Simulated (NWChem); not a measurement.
**SF2 (sulfur difluoride) at PBE/def2-TZVP**

Aim: the vertical singlet–triplet gap of SF2 (sulfur difluoride) at PBE/def2-TZVP, from 2 runs. 

Program for the calculation: NWChem 7.3.0.

3 further runs of the same task are left out: 3 set aside as unsound or not needed.

**Measured values to compare with.**

From NIST CCCBDB, for the gas: dipole moment 1.05 D.

The runs below are set against these values where they give the same quantity.

**1. The structure to begin with**

The species is SF2 (3 atoms), meant as a singlet with charge 0. SMILES: `FSF`. The shape is that of a PBE0-D4/def2-TZVP optimisation.

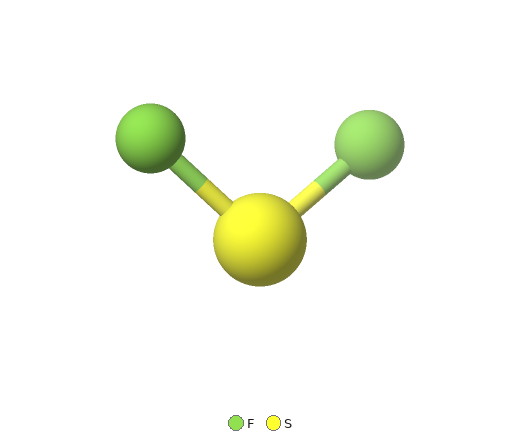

Viewed from a chosen angle; fluorine green, sulfur yellow.

**2. Energy and forces at PBE/def2-TZVP**

File mymol.xyz:

```xyz
3

F      0.440140     1.116450     0.365400
S     -0.601990     0.126530    -0.315250
F      0.161840    -1.242970    -0.050150
```

File run.py:

```python
from ase.io import read
from ase.calculators.nwchem import NWChem

mol = read('mymol.xyz')

calc = NWChem(
    label='mymol',
    theory='dft',
    memory='2200 mb',
    basis='def2-TZVP',
    basispar='spherical bse',
    dft={'xc': 'xpbe96 cpbe96', 'mult': '1', 'grid': 'fine', 'convergence': 'energy 1e-08', 'iterations': '100', 'mulliken': None},
)
mol.calc = calc

forces = mol.get_forces()
print("Total energy (eV):", round(mol.get_potential_energy(), 6))
print("forces (eV/A):")
for s, f in zip(mol.symbols, forces):
    print(f"{s:2s} {f[0]:10.5f} {f[1]:10.5f} {f[2]:10.5f}")
print("dipole (e A):", mol.get_dipole_moment().round(4))
```

Command:

```sh
$ export ASE_NWCHEM_COMMAND="nwchem PREFIX.nwi > PREFIX.nwo"
$ python run.py
```

Output:

```text
Total energy (eV): -16260.998842
forces (eV/A):
F     0.57207    0.63969    0.38438
S    -0.96925    0.20379   -0.50759
F     0.39718   -0.84353    0.12321
dipole (e A): [-0.164   0.0345 -0.0859]
```

The calculator wrote mymol.nwi:

```
title "mymol"

permanent_dir mymol

scratch_dir mymol

start mymol

geometry units angstrom nocenter noautosym noautoz
  F  4.4013999999999998e-01 1.1164499999999999e+00 3.6540000000000000e-01
  S  -6.0199000000000003e-01 1.2653000000000000e-01 -3.1524999999999997e-01
  F  1.6184000000000001e-01 -1.2429699999999999e+00 -5.0150000000000000e-02
end

memory 2200 mb

basis spherical bse noprint
   * library def2-TZVP
end

dft
  xc xpbe96 cpbe96
  mult 1
  grid fine
  convergence energy 1e-08
  iterations 100
  mulliken
end

task dft gradient
```

mymol.nwo, cut to the lines that bear on the results:

```text
[...]
         Total DFT energy =     -597.580690207400
[...]
  wavefunction    = closed shell
                         DFT ENERGY GRADIENTS
    atom               coordinates                        gradient
                 x          y          z           x          y          z
   1 F       0.831744   2.109785   0.690506   -0.011125  -0.012440  -0.007475
   2 S      -1.137596   0.239107  -0.595736    0.018849  -0.003963   0.009871
   3 F       0.305833  -2.348873  -0.094770   -0.007724   0.016404  -0.002396
[...]
```

Run time: 15 s. Hardware: 1 thread of Intel Xeon Platinum 8488C (Sapphire Rapids), shared host; peak memory 0.13 GiB.

**3. The triplet: the energy at UPBE/def2-TZVP**

File run.py:

```python
from ase import Atoms
from ase.calculators.nwchem import NWChem

system = Atoms(['F', 'S', 'F'], positions=[
    [0.440140, 1.116450, 0.365400],
    [-0.601990, 0.126530, -0.315250],
    [0.161840, -1.242970, -0.050150],
])

calc = NWChem(
    label='f2s',
    theory='dft',
    memory='2200 mb',
    basis='def2-TZVP',
    basispar='spherical bse',
    dft={'xc': 'xpbe96 cpbe96', 'mult': '3', 'grid': 'fine', 'convergence': 'energy 1e-08', 'iterations': '100', 'mulliken': None},
    task='energy',
)
system.calc = calc

print("Total energy (eV):", round(system.get_potential_energy(), 6))
```

Command:

```sh
$ export ASE_NWCHEM_COMMAND="nwchem PREFIX.nwi > PREFIX.nwo"
$ python run.py
```

Output:

```text
Total energy (eV): -16258.55655
```

The calculator wrote f2s.nwi:

```
title "f2s"

permanent_dir f2s

scratch_dir f2s

start f2s

geometry units angstrom nocenter noautosym noautoz
  F  4.4013999999999998e-01 1.1164499999999999e+00 3.6540000000000000e-01
  S  -6.0199000000000003e-01 1.2653000000000000e-01 -3.1524999999999997e-01
  F  1.6184000000000001e-01 -1.2429699999999999e+00 -5.0150000000000000e-02
end

memory 2200 mb

basis spherical bse noprint
   * library def2-TZVP
end

dft
  xc xpbe96 cpbe96
  mult 3
  grid fine
  convergence energy 1e-08
  iterations 100
  mulliken
end

task dft energy
```

f2s.nwo:

```text
Northwest Computational Chemistry Package (NWChem) 7.3.0
             --------------------------------------------------------

           Job information
           ---------------

    nwchem branch   = 7.3.0
    use scalapack   = T
    input           = f2s.nwi
    prefix          = f2s.
    data base       = f2s/f2s.db
    status          = startup
    nproc           =        1

           Memory information
           ------------------

    heap     =     72089600 doubles =      550.0 Mbytes
    stack    =     72089597 doubles =      550.0 Mbytes
    global   =    144179200 doubles =     1100.0 Mbytes (distinct from heap & stack)
    total    =    288358397 doubles =     2200.0 Mbytes
    verify   = yes
    hardfail = no

           Directory information
           ---------------------

  0 permanent = f2s
  0 scratch   = f2s

                                NWChem Input Module
                                -------------------

                                        f2s
                                        ---

 Scaling coordinates for geometry "geometry" by  1.889725989
 (inverse scale =  0.529177249)

                             Geometry "geometry" -> ""
                             -------------------------

 Output coordinates in angstroms (scale by  1.889725989 to convert to a.u.)

[... 14 lines left out ...]
            Nuclear Dipole moment (a.u.)
[... 52 lines left out ...]
  convergence criterion.
[... 16 lines left out ...]
          Convergence on density requested:  1.00D-05
[... 19 lines left out ...]
          Spatial weights used:  Erf1
[... 3 lines left out ...]
          Convergence aids based upon iterative change in
[... 78 lines left out ...]
         Total DFT energy =     -597.490937642171
[... 1 line left out ...]
           Coulomb energy =      388.818022895781
[... 1 line left out ...]
 Nuclear repulsion energy =      113.601149276151
[... 711 lines left out ...]
                     DFT Final Beta Molecular Orbital Analysis
[... 776 lines left out ...]
   alpha     71     72     73     74     75     76     77     78     79     80
    beta     71     72     73     75     76     74     77     78     79     80
 overlap   0.997  0.998  1.000  0.996  0.970  0.998  0.971  1.000  0.996  0.997

   alpha     81     82     83     84     85     86     87     88     89     90
    beta     81     82     83     84     85     87     86     88     89     90
 overlap   1.000  1.000  1.000  1.000  1.000  1.000  1.000  1.000  1.000  1.000

   alpha     91     92     93     94     95     96     97     98     99
    beta     91     92     94     93     95     96     97     98     99
 overlap   1.000  1.000  1.000  1.000  1.000  1.000  1.000  1.000  1.000

     --------------------------
     Expectation value of S2:
     --------------------------
      <S2> =      2.0027 (Exact =     2.0000)

 center of mass
 --------------
 x =  -0.21093889 y =   0.04434050 z =  -0.11046175

 moments of inertia (a.u.)
 ------------------
         210.796111481230         -11.648443893078         -30.397971607364
         -11.648443893078          72.904854226575         -27.694758029748
         -30.397971607364         -27.694758029748         244.256512094193

     Multipole analysis of the density
     ---------------------------------

     L   x y z        total         alpha         beta         nuclear
     -   - - -        -----         -----         ----         -------
     0   0 0 0     -0.000000    -18.000000    -16.000000     34.000000

     1   1 0 0     -0.141096      5.006497      2.815750     -7.963343
[... 8 lines of this table left out ...]
     2   0 0 2    -16.167335    -15.210567    -11.007209     10.050441

 Task  times  cpu:       13.4s     wall:       13.4s
 Total times  cpu:       13.4s     wall:       13.4s
```

Wall time 15 s (1 thread of Intel Xeon Platinum 8488C (Sapphire Rapids), shared host); peak memory 0.12 GiB.

**4. Results**

Level: PBE/def2-TZVP.

```
                                        quantity          value
                           singlet: total energy  -597.58069 Eh
                          singlet: dipole moment         0.90 D
                            singlet: HOMO energy       -5.65 eV
                            singlet: LUMO energy       -2.75 eV
                          singlet: HOMO–LUMO gap        2.90 eV
               singlet: largest force on an atom     1.113 eV/Å
                           triplet: total energy  -597.49094 Eh
                          triplet: dipole moment         0.41 D
     triplet: HOMO energy (highest over α and β)       -3.27 eV
                                   triplet: ⟨S²⟩          2.003
vertical energy of the triplet above the singlet       2.442 eV
```

**Reading.** At this shape the triplet lies 2.44 eV (56 kcal/mol) above the singlet. The largest force (singlet) is 1.11 eV/Å: the shape isn't a stationary point for this species at this level. Mulliken charges (singlet) run from -0.17 on F1 to +0.33 on S2. At PBE/def2-TZVP: The measured dipole moment is 1.05 D (NIST CCCBDB); the computed value is 0.15 D (14 %) too low. Mulliken charges (triplet) run from -0.12 on F1 to +0.23 on S2; they depend strongly on the basis.
